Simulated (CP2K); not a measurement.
# AsP: 6 runs along one coordinate

System: AsP (R3m, 2 atoms in the cell).
Method: Kohn-Sham DFT of a periodic cell, PBE, GTH-PBE with UZH-TZVP basis, no spin polarisation (CP2K 2026.2).

The 6 runs differ only in the geometry, by an even scaling of the cell at fixed fractional positions. The structure derives from a Materials Project entry.

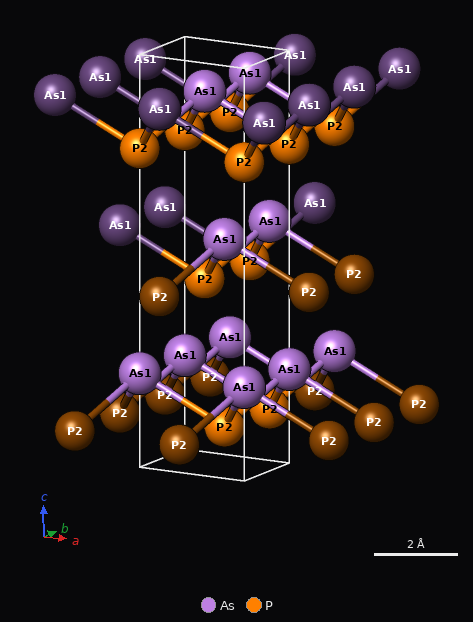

Figure 1. The structure of run 4 (ball-and-stick view of the cell 3 times as large as that of the calculation, set on its symmetry axes, repeated 1 × 2 × 1, seen slightly off an axis; neighbours outside the cell are drawn fainter; atoms are numbered from 1 in the order of the input).

## Input of run 4
```
&GLOBAL
  PROJECT asp_eos
  RUN_TYPE ENERGY_FORCE
  PRINT_LEVEL LOW
&END GLOBAL
&FORCE_EVAL
  METHOD QS
  STRESS_TENSOR ANALYTICAL
  &DFT
    BASIS_SET_FILE_NAME BASIS_MOLOPT_UZH
    POTENTIAL_FILE_NAME POTENTIAL_UZH
    WFN_RESTART_FILE_NAME previous-RESTART.kp
    &MGRID
      CUTOFF 450
      REL_CUTOFF 60
      NGRIDS 4
    &END MGRID
    &QS
      METHOD GPW
      EPS_DEFAULT 1.0E-10
    &END QS
    &KPOINTS
      SCHEME MONKHORST-PACK 9 9 9
      GAMMA_CENTERED T
      SYMMETRY T
      SYMMETRY_BACKEND SPGLIB
    &END KPOINTS
    &SCF
      SCF_GUESS RESTART
      EPS_SCF 1.0E-6
      MAX_SCF 100
      ADDED_MOS 10
      CHOLESKY OFF
      EPS_EIGVAL 1.0E-7
      &DIAGONALIZATION ON
        ALGORITHM STANDARD
      &END DIAGONALIZATION
      &MIXING ON
        METHOD BROYDEN_MIXING
        ALPHA 0.4
        BETA 1.5
        NBUFFER 8
      &END MIXING
      &SMEAR ON
        METHOD FERMI_DIRAC
        ELECTRONIC_TEMPERATURE 580.23
      &END SMEAR
    &END SCF
    &XC
      &XC_FUNCTIONAL PBE
      &END XC_FUNCTIONAL
    &END XC
    &PRINT
      &KPOINTS ON
      &END KPOINTS
      &MULLIKEN ON
      &END MULLIKEN
      &MO ON
        ENERGIES T
        OCCUPATION_NUMBERS T
        &EACH
          QS_SCF 0
        &END EACH
        ADD_LAST NUMERIC
      &END MO
    &END PRINT
  &END DFT
  &SUBSYS
    &CELL
      A 3.9747146018 0.0000000000 0.0000000000
      B 2.2435641520 3.2809718166 0.0000000000
      C 2.2435641521 1.1837794739 3.0599742187
      PERIODIC XYZ
    &END CELL
    &COORD
      As  6.5369682672 3.4491230612 2.3639004634
      P   1.9248746387 1.0156282293 0.6960737553
    &END COORD
    &KIND As
      BASIS_SET TZVP-MOLOPT-PBE-GTH-q5
      POTENTIAL GTH-PBE-q5
    &END KIND
    &KIND P
      BASIS_SET TZVP-MOLOPT-PBE-GTH-q5
      POTENTIAL GTH-PBE-q5
    &END KIND
    &PRINT
      &ATOMIC_COORDINATES ON
      &END ATOMIC_COORDINATES
      &CELL ON
      &END CELL
      &SYMMETRY ON
      &END SYMMETRY
    &END PRINT
  &END SUBSYS
  &PRINT
    &FORCES ON
    &END FORCES
    &STRESS_TENSOR ON
    &END STRESS_TENSOR
  &END PRINT
&END FORCE_EVAL
```

Command:
```bash
OMP_NUM_THREADS=1 cp2k.psmp -i asp_eos.inp -o asp_eos.out
```

Lattice vectors (Å) and fractional positions of run 4:
```
   3.974715    0.000000    0.000000
   2.243564    3.280972    0.000000
   2.243564    1.183779    3.059974
As  0.772523  0.772523  0.772523
P   0.227477  0.227477  0.227477
```

Run 2 differs from it as follows:
```diff
-      A 3.9747146018 0.0000000000 0.0000000000
-      B 2.2435641520 3.2809718166 0.0000000000
-      C 2.2435641521 1.1837794739 3.0599742187
+      A 3.8951988863 0.0000000000 0.0000000000
+      B 2.1986807763 3.2153346961 0.0000000000
+      C 2.1986807764 1.1600975040 2.9987582412
-      As  6.5369682672 3.4491230612 2.3639004634
-      P   1.9248746387 1.0156282293 0.6960737553
+      As  6.4061936680 3.3801220095 2.3166097128
+      P   1.8863667710 0.9953101906 0.6821485284
```

## Results, with one run withheld

| run | volume per atom (Å³) | free energy per atom, from the lowest run given (meV) | pressure (GPa) | gap on the mesh (eV) |
| --- | --- | --- | --- | --- |
| 1 | 18.388 | 19.80 | 5.74 | 0.00 |
| 2 | 18.779 | ? | ? | ? |
| 3 | 19.170 | 1.43 | 1.91 | 0.00 |
| 4 | 19.952 | 0.00 | −1.22 | 0.06 |
| 5 | 20.344 | 4.66 | −2.57 | 0.10 |
| 6 | 20.735 | 12.47 | −3.80 | 0.15 |

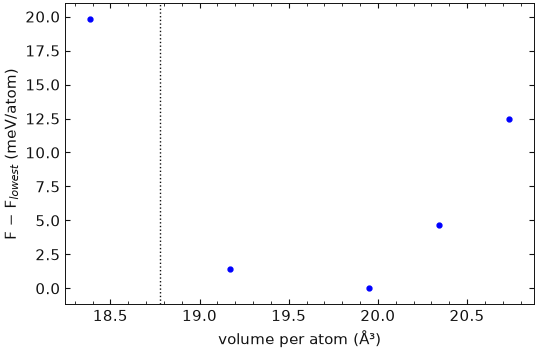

Figure 2. Free energy per atom of the runs given; the dotted line marks run 2.

Estimate the energy of run 2 from the others.

A cubic polynomial in V^(−2/3) (the Birch–Murnaghan form), fitted to the 5 runs given, misses them by at most 0.01 meV per atom. With x = V^(−2/3) − 0.13715 Å⁻², it reads F = −1.2116 − 312.41 x + 5.6369e+05 x² − 69448 x³ (meV per atom). At run 2 it gives 8.28 meV per atom, and the run itself gives 8.28. The slope of the fit gives a pressure −dF/dV of 3.73 GPa there, and the run prints 3.73 GPa. The fit has its minimum at 19.629 Å³ per atom, where V d²F/dV² gives 77.2 GPa. Cell shape and fractional positions are held, so this is the stiffness under even scaling; the relaxed bulk modulus wasn't computed. The gap on the mesh lies between 0.00 eV (run 1) and 0.15 eV (run 6); run 2 has 0.00 eV. These are gaps of this functional on this mesh, which can miss the band edges; they aren't the measured gap.

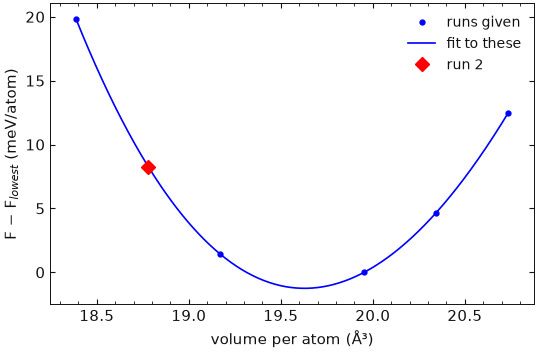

Figure 3. The fit and the withheld run.

## Some lines of the output (run 2)
```
[...]
  Step     Update method      Time    Convergence         Total energy    Change
  Fermi energy:                                                 0.26985560193717
  Total energy:                                               -12.89427561604079
  Total energy (extrapolated to T->0):                        -12.89425385474075
 MO| E(Fermi):            0.269856 a.u.          7.343144 eV
 MO| Band gap:            0.180497 a.u.          4.911568 eV
 MO| Band gap:            0.205500 a.u.          5.591935 eV
 MO| Band gap:            0.219768 a.u.          5.980198 eV
 MO| Band gap:            0.215996 a.u.          5.877552 eV
 MO| Band gap:            0.208665 a.u.          5.678052 eV
 MO| Band gap:            0.156142 a.u.          4.248831 eV
 MO| Band gap:            0.179218 a.u.          4.876776 eV
 MO| Band gap:            0.227272 a.u.          6.184382 eV
 MO| Band gap:            0.210212 a.u.          5.720160 eV
```

Run times: 6 timed runs behind this (PBE single point; inputs of 2 atoms) needed 17 to 19 s of wall time each (median 18 s), on one thread of Arm Neoverse V1. The hosts were shared, so the times are rough.
